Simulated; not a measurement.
# Co2CuS4 (Fd-3m): relaxation of cell and ions in Python

What cell does Co2CuS4 (Fd-3m) relax to? The task is a relaxation of cell and ions, for Co2CuS4 (Fd-3m).

Computed with the Python package of the program. Level of theory: DFT LDA, plane waves, PAW.

## 1. Starting point

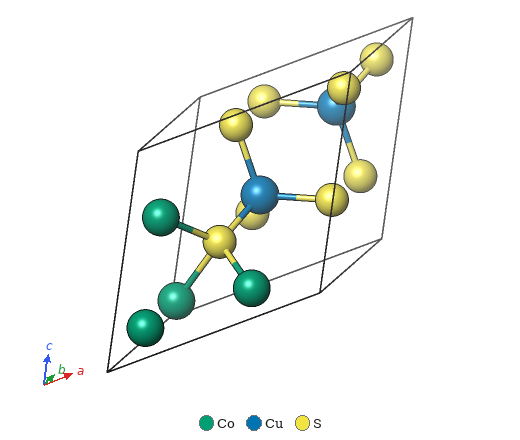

The starting structure, viewed slightly off an axis; cobalt teal, copper blue, sulfur yellow. Atoms on cell faces are repeated.

No structure file is read: the coordinates are typed or built in the script.

## 2. The script

File co2cus4_vcrelax.py:

```python
"""Variable-cell relaxation of Co2CuS4."""

from dataclasses import dataclass

import dft as az
from ase import Atoms
from ase.neighborlist import neighbor_list
import matplotlib.pyplot as plt
import numpy as np


@dataclass
class Options:
    kmesh: tuple[int, ...] = (5, 5, 5)
    smearing: str = "fermi_dirac"
    smearing_width: float = 0.1
    cutoff: int = 420
    force_tol: float = 0.03


cfg = Options()

def edges_and_angles(cell):
    cell = np.asarray(cell)
    a, b, c = np.linalg.norm(cell, axis=1)
    cosines = cell[1] @ cell[2] / (b * c), cell[0] @ cell[2] / (a * c), cell[0] @ cell[1] / (a * b)
    return (a, b, c, *np.degrees(np.arccos(cosines)))

vectors = np.array([
    [0.0, 4.732, 4.732],
    [4.732, 0.0, 4.732],
    [4.732, 4.732, 0.0],
])
cell = (
    az.Lattice.of(vectors)
    .atom("Co", [0.125, 0.125, 0.125], moment=2.5)
    .atom("Co", [0.625, 0.125, 0.125], moment=-2.5)
    .atom("Co", [0.125, 0.125, 0.625], moment=2.5)
    .atom("Co", [0.125, 0.625, 0.125], moment=-2.5)
    .atom("Cu", [0.75, 0.75, 0.75])
    .atom("Cu", [0.5, 0.5, 0.5])
    .atom("S", [0.882, 0.882, 0.882])
    .atom("S", [0.896, 0.368, 0.368])
    .atom("S", [0.882, 0.882, 0.354])
    .atom("S", [0.368, 0.896, 0.368])
    .atom("S", [0.354, 0.882, 0.882])
    .atom("S", [0.368, 0.368, 0.368])
    .atom("S", [0.882, 0.354, 0.882])
    .atom("S", [0.368, 0.368, 0.896])
)

# every cell quantity that the symmetry leaves free
base = (
    cell.calculation()
    .kpoints(mesh=cfg.kmesh)
    .spin("collinear")
    .occupations(cfg.smearing, width=cfg.smearing_width)
    .basis(cfg.cutoff)
    .functional(az.Functional.LDA)
    .relax(force_tolerance=cfg.force_tol, max_steps=100, cell=True)
)
steps = []


def collect(event):
    if event["event"] == "relax_step":
        steps.append(event["data"])


res = base.session().plan().execute(on_event=collect)
data = res.report
print("step   energy (eV)     max comp. (eV/A)   P (GPa)  SCF")
for s in steps:
    print(f"{s['step']:4d} {s['lagrangian_ev']:15.5f} {s['allowed_force_max_ev_ang']:12.4f} {s['pressure_gpa']:10.3f} {s['n_scf']:5d}")

first, last = steps[0], steps[-1]
symbols = [site.symbol for site in res.lattice.sites]
print(f"energy gained {first['lagrangian_ev'] - last['lagrangian_ev']:.4f} eV in {len(steps) - 1} steps")
for label, vectors in (("before", first["cell_ang"]), ("after", res.lattice.cell_ang)):
    print(label, "a b c (A) {:.4f} {:.4f} {:.4f}  angles {:.2f} {:.2f} {:.2f}".format(*edges_and_angles(vectors)), f" V = {abs(np.linalg.det(vectors)):.3f} A^3")
print("final stress xx yy zz (GPa, compression positive):", np.round(np.diag(data["stress_gpa"]), 3) + 0.0)

final = Atoms(symbols, positions=last["positions_ang"], cell=res.lattice.cell_ang, pbc=True)
i, j, d = neighbor_list("ijd", final, 4.5)
print("neighbours within 1.2 times the shortest distance of each atom (A)")
for atom in range(len(final)):
    near = [m for m in np.argsort(d) if i[m] == atom]
    shell = [m for m in near if d[m] < 1.2 * d[near[0]]]
    print(f"{symbols[atom]}{atom} ({len(shell)}):", ", ".join(f"{symbols[j[m]]} {d[m]:.3f}" for m in shell))

fig, (top, bottom) = plt.subplots(2, 1, sharex=True, figsize=(4.5, 4))
top.plot([s["lagrangian_ev"] - last["lagrangian_ev"] for s in steps], "o-")
top.set_ylabel("E - E(final) (eV)")
bottom.semilogy([max(s["allowed_force_max_ev_ang"], 1e-6) for s in steps], "s-")
bottom.set(xlabel="step", ylabel="largest force (eV/A)")
fig.tight_layout()
fig.savefig("relax.png", dpi=100)

print(f"free energy      {data['free_energy_ev']:.5f} eV")
print(f"per atom         {data['free_energy_ev'] / len(res.lattice.sites):.5f} eV")
print(f"SCF iterations   {data['n_iterations']}  (converged: {data['converged']})")

print(f"net moment {data['magnetization_mub']:.3f} muB, absolute {data['absolute_magnetization_mub']:.3f} muB")
for index, (site, m) in enumerate(zip(res.lattice.sites, data["site_moments_mub"])):
    print(f"  {index:2d} {site.symbol:2s} {m:7.3f}")
```

## 3. Running it

On the command line:

```sh
python co2cus4_vcrelax.py
```

The program printed, cut to the lines that bear on the results:

```text
[...]
step   energy (eV)     max comp. (eV/A)   P (GPa)  SCF
   1    -40325.60524       1.1181    -10.582    21
   2    -40326.66278       0.4831     -4.527    12
   3    -40326.84723       0.0759      1.454    12
   4    -40326.85569       0.0118      0.078    11
   5    -40326.85576       0.0024      0.018    10
   6    -40326.85031       0.0023     -0.018    13
energy gained 1.2451 eV in 5 steps
before a b c (A) 6.6921 6.6921 6.6921  angles 60.00 60.00 60.00  V = 211.916 A^3
after a b c (A) 6.5369 6.5369 6.5369  angles 60.00 60.00 60.00  V = 197.516 A^3
final stress xx yy zz (GPa, compression positive): [-0.018 -0.018 -0.018]
neighbours within 1.2 times the shortest distance of each atom (A)
Co0 (6): S 2.203, S 2.203, S 2.203, S 2.203, S 2.203, S 2.203
Co1 (6): S 2.203, S 2.203, S 2.203, S 2.203, S 2.203, S 2.203
Co2 (6): S 2.203, S 2.203, S 2.203, S 2.203, S 2.203, S 2.203
Co3 (6): S 2.203, S 2.203, S 2.203, S 2.203, S 2.203, S 2.203
Cu4 (4): S 2.200, S 2.200, S 2.200, S 2.200
Cu5 (4): S 2.200, S 2.200, S 2.200, S 2.200
S6 (4): Cu 2.200, Co 2.203, Co 2.203, Co 2.203
S7 (4): Cu 2.200, Co 2.203, Co 2.203, Co 2.203
S8 (4): Cu 2.200, Co 2.203, Co 2.203, Co 2.203
S9 (4): Cu 2.200, Co 2.203, Co 2.203, Co 2.203
S10 (4): Cu 2.200, Co 2.203, Co 2.203, Co 2.203
S11 (4): Cu 2.200, Co 2.203, Co 2.203, Co 2.203
S12 (4): Cu 2.200, Co 2.203, Co 2.203, Co 2.203
S13 (4): Cu 2.200, Co 2.203, Co 2.203, Co 2.203
free energy      -40326.85031 eV
per atom         -2880.48931 eV
SCF iterations   13  (converged: True)
net moment 0.000 muB, absolute 0.000 muB
   0 Co   0.000
   1 Co  -0.000
   2 Co   0.000
   3 Co  -0.000
   4 Cu  -0.000
   5 Cu  -0.000
   6 S    0.000
   7 S   -0.000
   8 S    0.000
   9 S   -0.000
  10 S   -0.000
  11 S    0.000
  12 S   -0.000
  13 S    0.000
```

(Warnings from the package without file and line, shortened, repeats left out.)

It took 15 min on 1 thread of Arm Neoverse V1, shared host; peak memory 1.2 GiB.

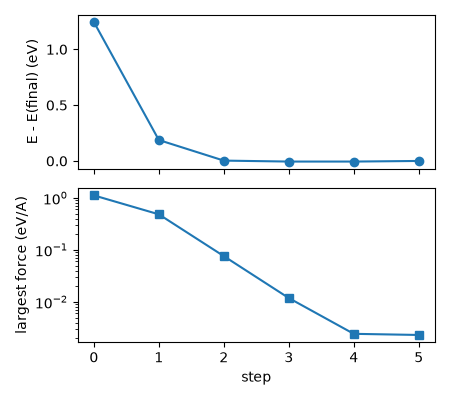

relax.png, as the script drew it.

Lines on the test bed's own set-up are left out of the output.

## 4. Size and end state of the run

From the engine's report, whether the script printed it or not:

```csv
item,value
SCF cycles in all,79
k-points solved,27
plane waves,3839
bands,99
valence electrons,154
free energy (eV),-40326.85031
Fermi level (eV),11.494
pressure (GPa; positive when compressed),-0.02
```

## 5. Path of the relaxation

Step by step:

| step | energy from step 1 (eV/cell) | largest force component (eV/Å) | pressure (GPa) | volume (Å³) |
| --- | --- | --- | --- | --- |
| 1 | 0.0000 | 1.1181 | -10.58 | 211.92 |
| 2 | -1.0575 | 0.4831 | -4.53 | 202.45 |
| 3 | -1.2420 | 0.0759 | 1.45 | 195.91 |
| 4 | -1.2505 | 0.0118 | 0.08 | 197.40 |
| 5 | -1.2505 | 0.0024 | 0.02 | 197.52 |
| 6 | -1.2451 | 0.0023 | -0.02 | 197.52 |

Step 1 is the start. Step 6 repeats the geometry before it on a plane-wave basis chosen anew for that cell, so its energy need not be comparable with the rows above.

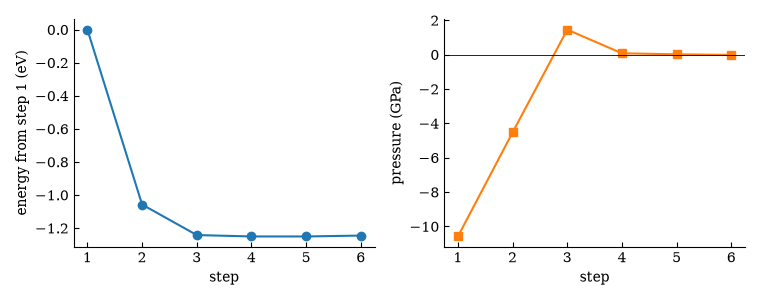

Energy and pressure along the relaxation.

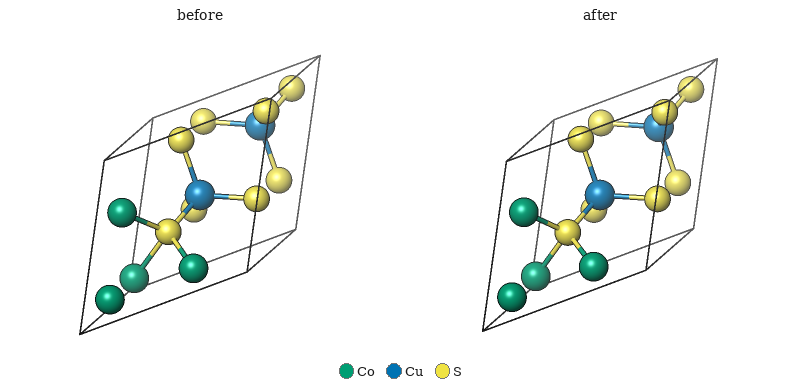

The structure before (left) and after (right) the relaxation, drawn at the same scale.

|  | before | after | change |
| --- | --- | --- | --- |
| a (Å) | 6.692 | 6.537 | -2.3 % |
| b (Å) | 6.692 | 6.537 | -2.3 % |
| c (Å) | 6.692 | 6.537 | -2.3 % |
| volume (Å³/atom) | 15.14 | 14.11 | -6.8 % |
| shortest distance (Å) | 2.164 | 2.200 | +1.7 % |
| space group (0.01 Å) | Fd-3m | Fd-3m | same |

## 6. The command-line twin

The engine's input of that run, saved to a file, gives the whole log.

File input.yaml:

```yaml
crystal:
  lattice:
    - [0.0, 4.732, 4.732]
    - [4.732, 0.0, 4.732]
    - [4.732, 4.732, 0.0]
  atoms:
    - { symbol: Co, position: [0.125, 0.125, 0.125], spin: 2.5 }
    - { symbol: Co, position: [0.625, 0.125, 0.125], spin: -2.5 }
    - { symbol: Co, position: [0.125, 0.125, 0.625], spin: 2.5 }
    - { symbol: Co, position: [0.125, 0.625, 0.125], spin: -2.5 }
    - { symbol: Cu, position: [0.75, 0.75, 0.75] }
    - { symbol: Cu, position: [0.5, 0.5, 0.5] }
    - { symbol: S, position: [0.882, 0.882, 0.882] }
    - { symbol: S, position: [0.896, 0.368, 0.368] }
    - { symbol: S, position: [0.882, 0.882, 0.354] }
    - { symbol: S, position: [0.368, 0.896, 0.368] }
    - { symbol: S, position: [0.354, 0.882, 0.882] }
    - { symbol: S, position: [0.368, 0.368, 0.368] }
    - { symbol: S, position: [0.882, 0.354, 0.882] }
    - { symbol: S, position: [0.368, 0.368, 0.896] }
basis:
  ecutwfc: 420.0
kpoints:
  mp_grid: { grid: [5, 5, 5] }
hamiltonian:
  xc: lda
magnetization:
  spin_polarized: true
scf:
  occupations: { method: fermi_dirac, width: 0.1 }
relax:
  f_tol: 0.03
  max_steps: 100
  cell: {}
```

On the command line:

```sh
dft run input.yaml --threads 1 --pin off --max-ram 3072MiB --backend cpu --events-out ev --progress --plain --runs-dir out
```

The program printed, cut to the lines that bear on the results:

```text
Warning: RAYON_NUM_THREADS=1 ignored (pool sized by the plan → 1); use --threads N
[...]
Pseudopotentials: kind: paw
Pseudopotential: Co, paw, valence charge 17, recommended cutoff 420 eV (normal), Co.paw
Pseudopotential: Cu, paw, valence charge 19, recommended cutoff 420 eV (normal), Cu.paw
Pseudopotential: S, paw, valence charge 6, recommended cutoff 420 eV (normal), S.paw
Functional definition: SPW92
[...]
Crystal: 14 atoms, lattice volume = 211.916 Å³
Basis set: ecut = 420 eV, 4111 PW (Γ)
Bands: 99, of which v1, the nominal top of the filled ones, is band 77 counted from 1 (76 counted from 0)
Symmetry: 8 space group operations
Space group: Imma (ITA 74), of the structure as read, at distance tolerance 6.0e-5 Å
Magnetic group: BNS 141.555 (UNI 1215), of the structure as read, at distance tolerance 6.0e-5 Å
k-points: 27 of 125
[...]
Starting moments: Σ|m| = 10 μB on 4 of 14 sites
[...]
WARN: the starting moments were not kept: the SCF closed with an absolute magnetisation of 1.9e-6 μB, where they sum to 10 μB in size (4 sites). That is at most 0.1 of that sum. Measured as dr2_m measures the in/out step, that magnetisation stands 8.2e-13 eV from none, at or under the [...]
    - [4.622291322064867, 4.560612561633971e-7, 4.622291358858432]
    - [4.622291778126123, 4.622291778126123, -7.881903613385366e-35]
  atoms:
    - { symbol: Co, position: [0.125, 0.125, 0.125] }
    - { symbol: Co, position: [0.625, 0.125, 0.125] }
    - { symbol: Co, position: [0.125, 0.125, 0.625] }
    - { symbol: Co, position: [0.125, 0.625, 0.125] }
    - { symbol: Cu, position: [0.7500001367299659, 0.7500001367299659, 0.7499998632700341] }
    - { symbol: Cu, position: [0.4999998632700342, 0.4999998632700342, 0.5000001367299659] }
    - { symbol: S, position: [0.8873852170150424, 0.8873852170150424, 0.8873852023116364] }
    - { symbol: S, position: [0.9121555851969158, 0.3626147998615087, 0.3626148074707879] }
    - { symbol: S, position: [0.8873852170150424, 0.8873852170150424, 0.33784436365827886] }
    - { symbol: S, position: [0.3626147998615087, 0.9121555851969158, 0.3626148074707879] }
    - { symbol: S, position: [0.33784441480308436, 0.8873852001384912, 0.8873851925292122] }
    - { symbol: S, position: [0.36261478298495786, 0.36261478298495786, 0.3626147976883632] }
    - { symbol: S, position: [0.8873852001384912, 0.33784441480308436, 0.8873851925292122] }
    - { symbol: S, position: [0.36261478298495786, 0.36261478298495786, 0.9121556363417214] }
```

Run time: 14 min. Hardware: 1 thread of Arm Neoverse V1, shared host; peak memory 1.1 GiB.

Script and command line differ by 0.000 meV in the energy.

## 7. Summary of results

| quantity | value |
| --- | --- |
| free energy | -40326.8503 eV (-2880.4893 eV/atom) |
| moment, net / absolute | 0.00 / 0.00 μB per cell |
| moves of the relaxation | 4 |
| energy gained (ahead of the last change of basis) | 89.3 meV/atom |
| last largest force component | 0.0023 eV/Å |
| relaxed conventional cell | a = 9.245 Å, b = 9.245 Å, c = 9.245 Å, α = 90.00°, β = 90.00°, γ = 90.00° |
| space group at the end | Fd-3m |

In words: The volume shrank by 6.8 % over 4 moves, and the space group stayed Fd-3m. The starting moments died away: the state reached is non-magnetic. What to keep in mind:
- The SCF didn't keep the moments it started from (some shrank, vanished or turned); what is printed is the state reached.
- The mesh is modest for a metal, so energies can be off by several to tens of meV an atom and pressures by half a GPa or more; differences at equal mesh fare better.
- Energies along a relaxation are free energies. Rows at an unchanged volume are solved on a plane-wave basis chosen afresh for that cell, so the energy jumps there and such rows are no steps of the walk.
- Edges and angles that the script prints are those of the cell as typed, here a primitive one. The starting moments were not kept in at least one run, so it stands on a weaker or other magnetic state than the one typed.
